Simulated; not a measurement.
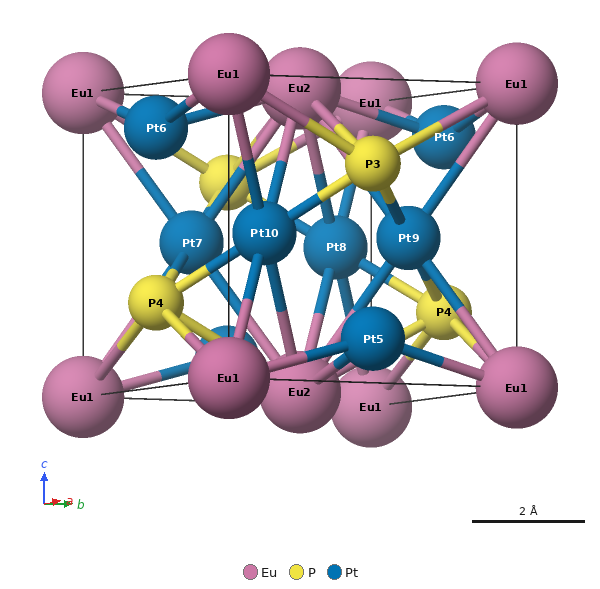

Figure 1. The structure as given in the input (ball-and-stick view of the cell of the calculation, seen at an oblique angle; atoms are numbered from 1 in the order of the input). An atom can appear more than once, as a periodic image.

# EuPt₃P: geometry relaxation (part 1 of 2)

The run: geometry relaxation of EuPt₃P (P4/nmm, 10 atoms in the cell). Method and program: DFT PBE, scalar-relativistic, plane waves, PAW, spin-polarised.

The structure derives from an entry of the Crystallography Open Database. Figures and captions count atoms from 1; the log counts them from 0 in places.

**What the program printed**
```
Warning: where an SCF of this run starts from atoms to list the orders of its open shells, Eu (sites 0, 1, from 0) starts with 6.32 μB on its 4f shell and 0.68 μB on its 5d shell, in the place of the 7.25 μB that the deck gives it: its open shells can hold no more by Hund's first rule. To start from spheres of the given moment, type scf.initial_density.shell_occupations: []
Eu: projections on atomic orbitals take those of the free atom [Kr 4d10] 4f7 5s2 5p6 5d0 6s2, of charge +0.00 (hamiltonian.pseudopotentials.projection_atoms); the dataset's partial waves leave at most 1.0e-3 of an orbital's norm unspanned inside its sphere
Engine: dft, aarch64-unknown-linux-gnu
Pseudopotentials: kind: paw
Pseudopotential: Eu, paw, valence charge 17, recommended cutoff 420 eV (normal), Eu.paw
Pseudopotential: P, paw, valence charge 5, recommended cutoff 420 eV (normal), P.paw
Pseudopotential: Pt, paw, valence charge 18, recommended cutoff 420 eV (normal), Pt.paw
Functional definition: PBE
  parameter kappa = 0.804
  parameter beta = 0.06672455060314922
  exchange = pbe_x(kappa = kappa, mu = beta*pi^2/3)
  correlation = pbe_c(beta = beta)
Crystal: 10 atoms, lattice volume = 180.726 Å³
Basis set: ecut = 420 eV, 3559 PW (Γ), exchange–correlation on 80×80×80 points (8 copies of the dense FFT grid, shifted against one another)
Bands: 100, of which v1, the nominal top of the filled ones, is band 76 counted from 1 (75 counted from 0)
Symmetry: 16 space group operations
Space group: P4/nmm (ITA 129), of the structure as read, at distance tolerance 5.7e-5 Å
Magnetic group: BNS 129.411 (UNI 1071), of the structure as read, at distance tolerance 5.7e-5 Å
k-points: 18 of 64
Non-local potential: Eu, projectors of the file, l = 0: 3, l = 1: 2, l = 2: 2, l = 3: 3
Non-local potential: P, projectors of the file, l = 0: 2, l = 1: 2, l = 2: 2
Non-local potential: Pt, projectors of the file, l = 0: 3, l = 1: 2, l = 2: 2, l = 3: 1
PAW form: soft (Blöchl's): semilocal exchange-correlation on the pseudo side does not see the compensation charge
PAW one-centre angular grid: Eu, 590 points (default); XC on 64 Gauss nodes
PAW one-centre angular grid: P, 110 points (default); XC on 64 Gauss nodes
PAW one-centre angular grid: Pt, 590 points (default); XC on 64 Gauss nodes
Initial density: superposition of atomic densities (chi_scale 0.1, normalization cell)
Starting moments: Σ|m| = 14.5 μB on 2 of 10 sites
Initial wavefunctions: pseudopotential atomic-orbital guess
Functional: x = pbe(κ = 0.804, μ = 0.2195149727645171), c = pbe(β = 0.06672455060314922)
SCF iter   1: F=—  HF=-94194.429464 eV  |F-HF|=—  |Δ(HF+E_count)|=         —  Δρ=5.74e-2 (↑5.74e-2 ↓4.90e-2)  dr2=2.88e1  dr2_m=6.31e-1  M=13.426 μB ∫|m|=14.089 μB  β_m=0.30  ethr=3.10e-3  ⟨swp⟩=6.0  Hψ=13014  notcnv=0  defer=7
Mixer restart at iter 1: flushing history
preconditioner: auto → Kerker (q_TF=auto, 2.651 Å⁻¹)  [metal: Δε(μ)=0.021 eV  Ē_g=9.047 eV  σ=0.100 eV  W_gap=0.11  n_scr=56 (ndim 8)  ℏωp=27.6 eV  f_vac=0.000  D(μ)=14.73/eV (n_scr^D=170)]
spin=Collinear: Kerker preconditioning applied to the charge; magnetization (m = ρ↑ − ρ↓) channel mixes plain (no charge-response kernel on spin).
SCF iter   2: F=—  HF=-94191.691644 eV  |F-HF|=—  |Δ(HF+E_count)|=    2.74e0  Δρ=2.89e-2 (↑2.89e-2 ↓2.47e-2)  dr2=6.20e0  dr2_m=2.26e-1  M=13.291 μB ∫|m|=13.926 μB  β_m=0.42  ethr=3.10e-3  ⟨swp⟩=2.6  Hψ=5974  notcnv=0  defer=389
SCF iter   3: F=—  HF=-94191.303449 eV  |F-HF|=—  |Δ(HF+E_count)|=   3.88e-1  Δρ=1.16e-2 (↑1.16e-2 ↓7.81e-3)  dr2=3.83e-1  dr2_m=6.28e-2  M=13.222 μB ∫|m|=13.839 μB  β_m=0.59  ethr=3.10e-3  ⟨swp⟩=2.5  Hψ=5625  notcnv=0  defer=399
SCF iter   4: F=—  HF=-94191.530472 eV  |F-HF|=—  |Δ(HF+E_count)|=   2.27e-1  Δρ=4.14e-3 (↑4.14e-3 ↓2.42e-3)  dr2=7.71e-2  dr2_m=5.52e-3  M=13.243 μB ∫|m|=13.847 μB  β_m=0.70  ethr=2.52e-4  ⟨swp⟩=2.7  Hψ=6046  notcnv=0  defer=416
SCF iter   5: F=—  HF=-94191.588827 eV  |F-HF|=—  |Δ(HF+E_count)|=   5.84e-2  Δρ=3.53e-3 (↑3.53e-3 ↓1.02e-3)  dr2=5.32e-2  dr2_m=3.58e-3  M=13.314 μB ∫|m|=13.893 μB  β_m=0.80  ethr=5.07e-5  ⟨swp⟩=2.4  Hψ=5979  notcnv=0  defer=414
SCF iter   6: F=—  HF=-94191.606280 eV  |F-HF|=—  |Δ(HF+E_count)|=   1.75e-2  Δρ=1.26e-3 (↑1.26e-3 ↓9.36e-4)  dr2=2.11e-2  dr2_m=1.38e-4  M=13.350 μB ∫|m|=13.907 μB  β_m=0.79  ethr=3.50e-5  ⟨swp⟩=2.2  Hψ=5941  notcnv=0  defer=417
SCF iter   7: F=—  HF=-94191.602780 eV  |F-HF|=—  |Δ(HF+E_count)|=   3.50e-3  Δρ=4.71e-4 (↑4.71e-4 ↓4.27e-4)  dr2=3.01e-3  dr2_m=3.87e-5  M=13.363 μB ∫|m|=13.909 μB  β_m=0.89  ethr=1.39e-5  ⟨swp⟩=2.1  Hψ=6023  notcnv=0  defer=418
SCF iter   8: F=—  HF=-94191.602929 eV  |F-HF|=—  |Δ(HF+E_count)|=   1.49e-4  Δρ=2.65e-4 (↑2.65e-4 ↓1.66e-4)  dr2=3.05e-4  dr2_m=1.84e-5  M=13.347 μB ∫|m|=13.895 μB  β_m=0.95  ethr=1.98e-6  ⟨swp⟩=2.0  Hψ=4203  notcnv=0  defer=416
SCF iter   9: F=—  HF=-94191.603335 eV  |F-HF|=—  |Δ(HF+E_count)|=   4.06e-4  Δρ=7.98e-5 (↑7.98e-5 ↓4.82e-5)  dr2=3.18e-5  dr2_m=1.86e-6  M=13.338 μB ∫|m|=13.888 μB  β_m=0.97  ethr=2.01e-7  ⟨swp⟩=2.0  Hψ=5502  notcnv=0  defer=417
SCF iter  10: F=—  HF=-94191.603868 eV  |F-HF|=—  |Δ(HF+E_count)|=   5.33e-4  Δρ=2.69e-5 (↑2.69e-5 ↓1.47e-5)  dr2=4.33e-6  dr2_m=2.00e-7  M=13.335 μB ∫|m|=13.886 μB  β_m=0.99  ethr=2.09e-8  ⟨swp⟩=2.1  Hψ=5528  notcnv=0  defer=418
SCF iter  11: F=—  HF=-94191.603867 eV  |F-HF|=—  |Δ(HF+E_count)|=   5.28e-7  Δρ=6.26e-6 (↑6.26e-6 ↓4.13e-6)  dr2=2.55e-7  dr2_m=8.73e-9  M=13.335 μB ∫|m|=13.886 μB  β_m=0.99  ethr=2.85e-9  ⟨swp⟩=2.0  Hψ=5506  notcnv=0  defer=418
SCF iter  12: F=—  HF=-94191.603867 eV  |F-HF|=—  |Δ(HF+E_count)|=   1.40e-8  Δρ=5.90e-6 (↑5.90e-6 ↓1.36e-6)  dr2=8.94e-8  dr2_m=1.32e-8  M=13.335 μB ∫|m|=13.886 μB  β_m=0.96  ethr=1.68e-10  ⟨swp⟩=2.5  Hψ=5720  notcnv=0  defer=418
SCF iter  13: F=-94191.603867 eV  HF=-94191.603867 eV  |F-HF|=1.73e-8  |Δ(HF+E_count)|=   1.55e-8  Δρ=3.18e-6 (↑3.18e-6 ↓6.68e-7)  dr2=2.36e-8  dr2_m=3.82e-9  M=13.335 μB ∫|m|=13.886 μB  ethr=5.88e-11  ⟨swp⟩=11.1  Hψ=18429  notcnv=0
SCF 1 converged in 13 iterations: F = -94191.603867 eV  dr2 = 2.36e-8
  greatest PAW one-centre occupation: 1.000 electrons in one spin orbital (limit 2), on the Pt atom at site 5 (counted from 0), in its partial waves of l = 0
relax step   1: F+E_penalty+E_count = -94191.60386715 eV  Δ(F+E_penalty+E_count) = +0.000e0 eV  max|allowed force component| = 1.225e0 eV/Å  Δτ_max = 0.0000 Å  P = +3.179 GPa  Ω = 180.726 Å³  (13 SCF iters, dr2 threshold 1.00e-7 eV, accepted)
Crystal: 10 atoms, lattice volume = 188.576 Å³
Basis set: ecut = 420 eV, 3703 PW (Γ), exchange–correlation on 80×80×80 points (8 copies of the dense FFT grid, shifted against one another)
Initial density: handed on by an earlier stage of this run
Starting moments: Σ|m| = 14.5 μB on 2 of 10 sites; this step starts from the density that it was given
Initial wavefunctions: those handed on with the density
iter 1 solved again at ethr=1.65e-4 eV; its pass at ethr=3.10e-3 eV (dr2=2.50e-1 eV) is discarded
SCF iter   1: F=—  HF=-94191.658696 eV  |F-HF|=—  |Δ(HF+E_count)|=         —  Δρ=7.11e-3 (↑7.11e-3 ↓6.16e-3)  dr2=2.53e-1  dr2_m=4.28e-2  M=13.268 μB ∫|m|=13.835 μB  β_m=0.30  ethr=1.65e-4  ⟨swp⟩=2.1  Hψ=15897  notcnv=0
preconditioner: auto → Kerker (q_TF=auto, 2.632 Å⁻¹)  [metal: Δε(μ)=0.023 eV  Ē_g=9.044 eV  σ=0.100 eV  W_gap=0.13  n_scr=56 (ndim 8)  ℏωp=27.0 eV  f_vac=0.000  D(μ)=10.40/eV (n_scr^D=92)]
spin=Collinear: Kerker preconditioning applied to the charge; magnetization (m = ρ↑ − ρ↓) channel mixes plain (no charge-response kernel on spin).
SCF iter   2: F=—  HF=-94191.642332 eV  |F-HF|=—  |Δ(HF+E_count)|=   1.64e-2  Δρ=4.62e-3 (↑4.62e-3 ↓4.20e-3)  dr2=9.21e-2  dr2_m=2.12e-2  M=13.276 μB ∫|m|=13.851 μB  β_m=0.52  ethr=1.65e-4  ⟨swp⟩=1.7  Hψ=3867  notcnv=0
SCF iter   3: F=—  HF=-94191.639032 eV  |F-HF|=—  |Δ(HF+E_count)|=   3.30e-3  Δρ=1.25e-3 (↑1.25e-3 ↓1.19e-3)  dr2=8.74e-3  dr2_m=1.47e-3  M=13.290 μB ∫|m|=13.881 μB  β_m=0.67  ethr=6.06e-5  ⟨swp⟩=2.1  Hψ=5372  notcnv=0
SCF iter   4: F=—  HF=-94191.638363 eV  |F-HF|=—  |Δ(HF+E_count)|=   6.68e-4  Δρ=7.69e-4 (↑7.69e-4 ↓2.60e-4)  dr2=1.58e-3  dr2_m=2.51e-4  M=13.307 μB ∫|m|=13.904 μB  β_m=0.61  ethr=5.75e-6  ⟨swp⟩=2.2  Hψ=5672  notcnv=0  defer=1
SCF iter   5: F=—  HF=-94191.638684 eV  |F-HF|=—  |Δ(HF+E_count)|=   3.20e-4  Δρ=3.05e-4 (↑3.05e-4 ↓1.68e-4)  dr2=4.66e-4  dr2_m=4.09e-5  M=13.308 μB ∫|m|=13.906 μB  β_m=0.81  ethr=1.04e-6  ⟨swp⟩=2.0  Hψ=6342  notcnv=0  defer=2
SCF iter   6: F=—  HF=-94191.639098 eV  |F-HF|=—  |Δ(HF+E_count)|=   4.14e-4  Δρ=3.62e-4 (↑3.62e-4 ↓8.73e-5)  dr2=3.88e-4  dr2_m=4.72e-5  M=13.319 μB ∫|m|=13.917 μB  β_m=0.83  ethr=3.07e-7  ⟨swp⟩=2.4  Hψ=5827  notcnv=0  defer=2
SCF iter   7: F=—  HF=-94191.639287 eV  |F-HF|=—  |Δ(HF+E_count)|=   1.89e-4  Δρ=1.10e-4 (↑1.10e-4 ↓6.33e-5)  dr2=1.01e-4  dr2_m=1.58e-6  M=13.323 μB ∫|m|=13.920 μB  β_m=0.92  ethr=2.55e-7  ⟨swp⟩=2.0  Hψ=5454  notcnv=0  defer=2
SCF iter   8: F=—  HF=-94191.639287 eV  |F-HF|=—  |Δ(HF+E_count)|=   4.40e-8  Δρ=2.86e-5 (↑2.86e-5 ↓2.59e-5)  dr2=9.29e-6  dr2_m=3.10e-8  M=13.323 μB ∫|m|=13.920 μB  β_m=0.96  ethr=6.63e-8  ⟨swp⟩=2.0  Hψ=5487  notcnv=0  defer=2
SCF iter   9: F=—  HF=-94191.639286 eV  |F-HF|=—  |Δ(HF+E_count)|=   1.46e-6  Δρ=1.27e-5 (↑1.27e-5 ↓8.14e-6)  dr2=7.21e-7  dr2_m=3.64e-8  M=13.323 μB ∫|m|=13.920 μB  β_m=0.98  ethr=6.11e-9  ⟨swp⟩=2.0  Hψ=5772  notcnv=0  defer=2
SCF iter  10: F=—  HF=-94191.639286 eV  |F-HF|=—  |Δ(HF+E_count)|=   2.45e-7  Δρ=6.23e-6 (↑6.23e-6 ↓2.98e-6)  dr2=2.53e-7  dr2_m=1.13e-8  M=13.323 μB ∫|m|=13.920 μB  β_m=0.99  ethr=4.74e-10  ⟨swp⟩=2.0  Hψ=5818  notcnv=0  defer=2
SCF iter  11: F=—  HF=-94191.639286 eV  |F-HF|=—  |Δ(HF+E_count)|=   7.86e-8  Δρ=2.18e-6 (↑2.18e-6 ↓9.83e-7)  dr2=1.94e-8  dr2_m=1.57e-9  M=13.323 μB ∫|m|=13.920 μB  β_m=0.99  ethr=1.66e-10  ⟨swp⟩=2.1  Hψ=5476  notcnv=0  defer=2
SCF iter  12: F=-94191.639286 eV  HF=-94191.639286 eV  |F-HF|=1.32e-9  |Δ(HF+E_count)|=   6.34e-9  Δρ=5.00e-7 (↑5.00e-7 ↓3.84e-7)  dr2=2.30e-9  dr2_m=3.38e-11  M=13.323 μB ∫|m|=13.920 μB  ethr=1.28e-11  ⟨swp⟩=5.1  Hψ=14143  notcnv=0
SCF 2 converged in 12 iterations: F = -94191.639286 eV  dr2 = 2.30e-9
[... from here on the iterations of each SCF are left out, up to the last one ...]
relax step   2: F+E_penalty+E_count = -94191.63928619 eV  Δ(F+E_penalty+E_count) = -3.542e-2 eV  max|allowed force component| = 2.819e-1 eV/Å  Δτ_max = 0.0879 Å  P = -2.835 GPa  Ω = 188.576 Å³  energy of the carried Pulay correction = -3.536e-3 eV  (12 SCF iters, dr2 threshold 1.00e-6 eV, accepted)
Crystal: 10 atoms, lattice volume = 184.700 Å³
Basis set: ecut = 420 eV, 3631 PW (Γ), exchange–correlation on 80×80×80 points (8 copies of the dense FFT grid, shifted against one another)
preconditioner: auto → Kerker (q_TF=auto, 2.641 Å⁻¹)  [metal: Δε(μ)=0.017 eV  Ē_g=9.105 eV  σ=0.100 eV  W_gap=0.09  n_scr=56 (ndim 8)  ℏωp=27.3 eV  f_vac=0.000  D(μ)=9.11/eV (n_scr^D=80)]
spin=Collinear: Kerker preconditioning applied to the charge; magnetization (m = ρ↑ − ρ↓) channel mixes plain (no charge-response kernel on spin).
SCF 3 converged in 13 iterations: F = -94191.709610 eV  dr2 = 7.91e-10
relax step   3: F+E_penalty+E_count = -94191.70961040 eV  Δ(F+E_penalty+E_count) = -7.032e-2 eV  max|allowed force component| = 2.554e-1 eV/Å  Δτ_max = 0.0445 Å  P = -0.410 GPa  Ω = 184.700 Å³  energy of the carried Pulay correction = -1.809e-3 eV  (13 SCF iters, dr2 threshold 1.00e-6 eV, accepted)
Crystal: 10 atoms, lattice volume = 184.185 Å³
preconditioner: auto → Kerker (q_TF=auto, 2.642 Å⁻¹)  [metal: Δε(μ)=0.019 eV  Ē_g=9.120 eV  σ=0.100 eV  W_gap=0.11  n_scr=56 (ndim 8)  ℏωp=27.4 eV  f_vac=0.000  D(μ)=9.35/eV (n_scr^D=80)]
spin=Collinear: Kerker preconditioning applied to the charge; magnetization (m = ρ↑ − ρ↓) channel mixes plain (no charge-response kernel on spin).
SCF 4 converged in 8 iterations: F = -94191.713737 eV  dr2 = 4.55e-7
relax step   4: F+E_penalty+E_count = -94191.71373669 eV  Δ(F+E_penalty+E_count) = -4.126e-3 eV  max|allowed force component| = 1.222e-1 eV/Å  Δτ_max = 0.0329 Å  P = -0.371 GPa  Ω = 184.185 Å³  energy of the carried Pulay correction = -1.577e-3 eV  (8 SCF iters, dr2 threshold 1.00e-6 eV, accepted)
Crystal: 10 atoms, lattice volume = 183.806 Å³
preconditioner: auto → Kerker (q_TF=auto, 2.643 Å⁻¹)  [metal: Δε(μ)=0.023 eV  Ē_g=9.135 eV  σ=0.100 eV  W_gap=0.13  n_scr=56 (ndim 8)  ℏωp=27.4 eV  f_vac=0.000  D(μ)=9.36/eV (n_scr^D=80)]
spin=Collinear: Kerker preconditioning applied to the charge; magnetization (m = ρ↑ − ρ↓) channel mixes plain (no charge-response kernel on spin).
SCF 5 converged in 9 iterations: F = -94191.716331 eV  dr2 = 2.85e-7
relax step   5: F+E_penalty+E_count = -94191.71633085 eV  Δ(F+E_penalty+E_count) = -2.594e-3 eV  max|allowed force component| = 2.905e-2 eV/Å  Δτ_max = 0.0124 Å  P = +0.096 GPa  Ω = 183.806 Å³  energy of the carried Pulay correction = -1.405e-3 eV  (9 SCF iters, dr2 threshold 9.33e-7 eV, accepted)
Initial wavefunctions: pseudopotential atomic-orbital guess (no wavefunctions were taken with the density)
iter 1 solved again at ethr=1.96e-7 eV; its pass at ethr=3.10e-3 eV (dr2=2.99e-4 eV) is discarded
SCF iter   1: F=—  HF=-94191.717702 eV  |F-HF|=—  |Δ(HF+E_count)|=         —  Δρ=4.03e-5 (↑4.03e-5 ↓3.85e-5)  dr2=9.77e-7  dr2_m=1.64e-7  M=13.345 μB ∫|m|=13.890 μB  β_m=0.65  ethr=1.96e-7  ⟨swp⟩=4.2  Hψ=25061  notcnv=0
preconditioner: auto → Kerker (q_TF=auto, 2.643 Å⁻¹)  [metal: Δε(μ)=0.024 eV  Ē_g=9.137 eV  σ=0.100 eV  W_gap=0.13  n_scr=56 (ndim 8)  ℏωp=27.4 eV  f_vac=0.000  D(μ)=9.37/eV (n_scr^D=80)]
spin=Collinear: Kerker preconditioning applied to the charge; magnetization (m = ρ↑ − ρ↓) channel mixes plain (no charge-response kernel on spin).
SCF iter   2: F=—  HF=-94191.717741 eV  |F-HF|=—  |Δ(HF+E_count)|=   3.86e-5  Δρ=1.84e-5 (↑1.84e-5 ↓1.41e-5)  dr2=3.98e-7  dr2_m=6.27e-8  M=13.346 μB ∫|m|=13.890 μB  β_m=0.65  ethr=6.43e-10  ⟨swp⟩=2.2  Hψ=6354  notcnv=0
SCF iter   3: F=—  HF=-94191.717745 eV  |F-HF|=—  |Δ(HF+E_count)|=   4.44e-6  Δρ=3.82e-6 (↑3.82e-6 ↓1.79e-6)  dr2=1.10e-8  dr2_m=9.21e-9  M=13.346 μB ∫|m|=13.890 μB  β_m=0.56  ethr=2.62e-10  ⟨swp⟩=2.1  Hψ=5137  notcnv=0
SCF iter   4: F=—  HF=-94191.717745 eV  |F-HF|=—  |Δ(HF+E_count)|=   2.12e-8  Δρ=1.26e-6 (↑9.98e-7 ↓1.26e-6)  dr2=1.07e-8  dr2_m=3.20e-10  M=13.346 μB ∫|m|=13.890 μB  β_m=0.69  ethr=7.25e-12  ⟨swp⟩=2.6  Hψ=6025  notcnv=0
SCF iter   5: F=—  HF=-94191.717745 eV  |F-HF|=—  |Δ(HF+E_count)|=   9.56e-9  Δρ=1.07e-6 (↑1.07e-6 ↓4.42e-7)  dr2=1.42e-9  dr2_m=5.22e-10  M=13.346 μB ∫|m|=13.890 μB  β_m=0.85  ethr=7.05e-12  ⟨swp⟩=2.0  Hψ=4919  notcnv=0
SCF iter   6: F=—  HF=-94191.717745 eV  |F-HF|=—  |Δ(HF+E_count)|=   4.18e-9  Δρ=8.57e-7 (↑8.57e-7 ↓2.05e-7)  dr2=1.33e-9  dr2_m=2.74e-10  M=13.345 μB ∫|m|=13.890 μB  β_m=0.92  ethr=1.00e-12  ⟨swp⟩=2.1  Hψ=5453  notcnv=0
SCF iter   7: F=—  HF=-94191.717745 eV  |F-HF|=—  |Δ(HF+E_count)|=   2.76e-9  Δρ=5.13e-7 (↑5.13e-7 ↓7.72e-8)  dr2=6.78e-10  dr2_m=1.08e-10  M=13.345 μB ∫|m|=13.890 μB  β_m=0.96  ethr=1.00e-12  ⟨swp⟩=2.0  Hψ=5262  notcnv=0
SCF iter   8: F=-94191.717745 eV  HF=-94191.717745 eV  |F-HF|=8.08e-9  |Δ(HF+E_count)|=  9.02e-10  Δρ=1.88e-6 (↑1.88e-6 ↓2.13e-7)  dr2=7.95e-9  dr2_m=1.48e-9  M=13.345 μB ∫|m|=13.890 μB  ethr=1.00e-12  ⟨swp⟩=3.6  Hψ=11393  notcnv=0
SCF 6 converged in 8 iterations: F = -94191.717745 eV  dr2 = 7.95e-9
relax step   6: F+E_penalty+E_count = -94191.71774545 eV  Δ(F+E_penalty+E_count) = -1.415e-3 eV  max|allowed force component| = 2.905e-2 eV/Å  Δτ_max = 0.0000 Å  P = +0.093 GPa  Ω = 183.806 Å³  stress off target by 1.23e-1 GPa  SCF on the basis re-selected at this cell (its energy is not comparable with the rows above)  (8 SCF iters)
```

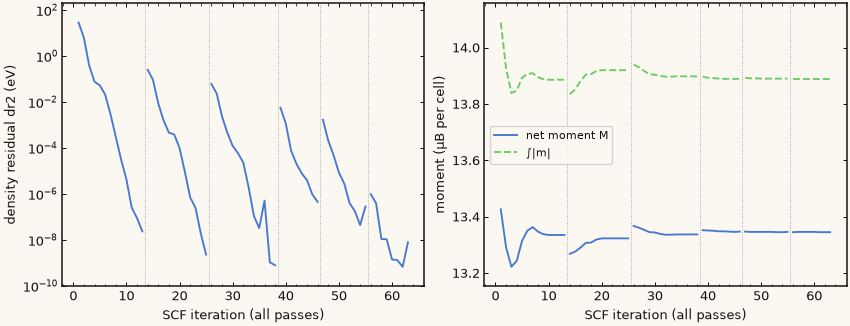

Figure 2. Convergence of the self-consistent field: density residual dr2 and magnetic moment against the SCF iteration. The dotted lines part the SCF passes of the relaxation: geometry steps, rejected trials and re-solves on a re-selected basis. The 6 passes take 8 to 13 iterations each, 63 in all. The net moment goes from 13.4 to 13.3 μB per cell.

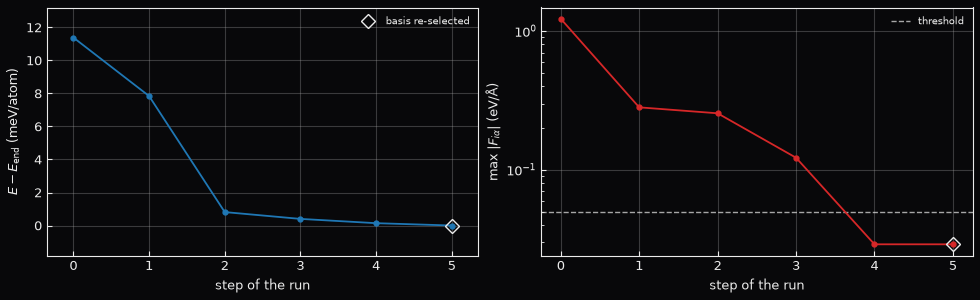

Figure 3. Progress of the relaxation, step by step (the first geometry is step 0 here and step 1 in the log).

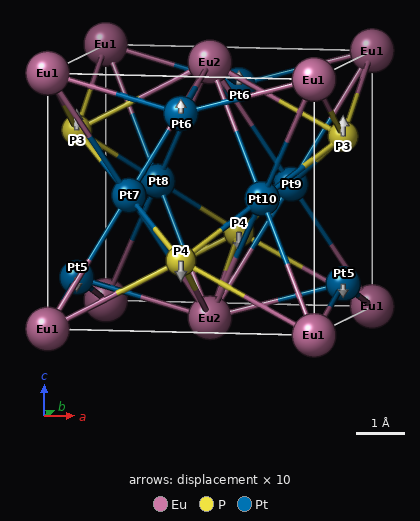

Figure 4. The starting structure with the displacements (without the part carried along by the change of the cell) as white arrows, magnified 10 times (ball-and-stick view of the cell of the calculation, seen slightly off an axis). The largest moves relative to the cell, 0.047 Å, are those of P3 and P4. By element the largest moves are P 0.047 Å, Pt 0.032 Å. Eu stays in place. Cell: a = b 5.764 → 5.788 Å (+0.4 %), c 5.439 → 5.487 Å (+0.9 %). Volume +1.7 %. Among the contacts that change: P3–Pt5 2.306 → 2.248 Å, P3–Pt10 2.366 → 2.403 Å, Eu1–Pt10 3.399 → 3.423 Å, Eu1–P3 3.257 → 3.252 Å. The space group stays P4/nmm (No. 129). The energy falls by 11.2 meV per atom in 4 geometry steps. The largest force component goes from 1.2 to 0.029 eV/Å. The pressure goes from 3.18 to 0.09 GPa. A last SCF at the same geometry on a re-selected plane-wave basis shifts the energy by −0.1 meV per atom. (Atoms are counted from 1 in the order of the input.)

```
basis re-selected at this cell: Δ(F+E_penalty+E_count) = -1.415e-3 eV, ΔP = -0.004 GPa vs the last step (what re-selecting the basis moved, of the pressure what is left beyond the Pulay correction that the steps carried, after the strain that the cell walked since its last selection, with what the two solves' SCF thresholds leave and, on support functions, any second-order correction that the steps lacked; it is no measure of the basis error at this ecutwfc). This SCF's stress stands 1.23e-1 GPa from its target on what of the cell is left free (relax.cell.stress_tol is 5.00e-1 GPa) and its largest allowed force component is 2.90e-2 eV/Å (relax.f_tol is 5.00e-2 eV/Å): within both
SCF converged after 8 iterations
Magnetization: 13.3454 μB (82.6727 up, 69.3273 down)
Absolute magnetization: 13.8915 μB (∫|ρ↑−ρ↓|, with the PAW one-centre terms)
Spin contamination: 0.2695 ħ² per cell (⟨S²⟩ above its minimum at these occupations)
```

Run time: the PBE cell relaxation behind this (10 atoms in its input) took 58 s (wall time) on 8 threads of Arm Neoverse V2, with a peak memory of 1.3 GiB. Launch command: `dft run input.yaml --threads 8 --pin off --max-ram 14336MiB --backend cpu --events-out ev --progress --plain --runs-dir out`. The host was shared, and the program was a development build.
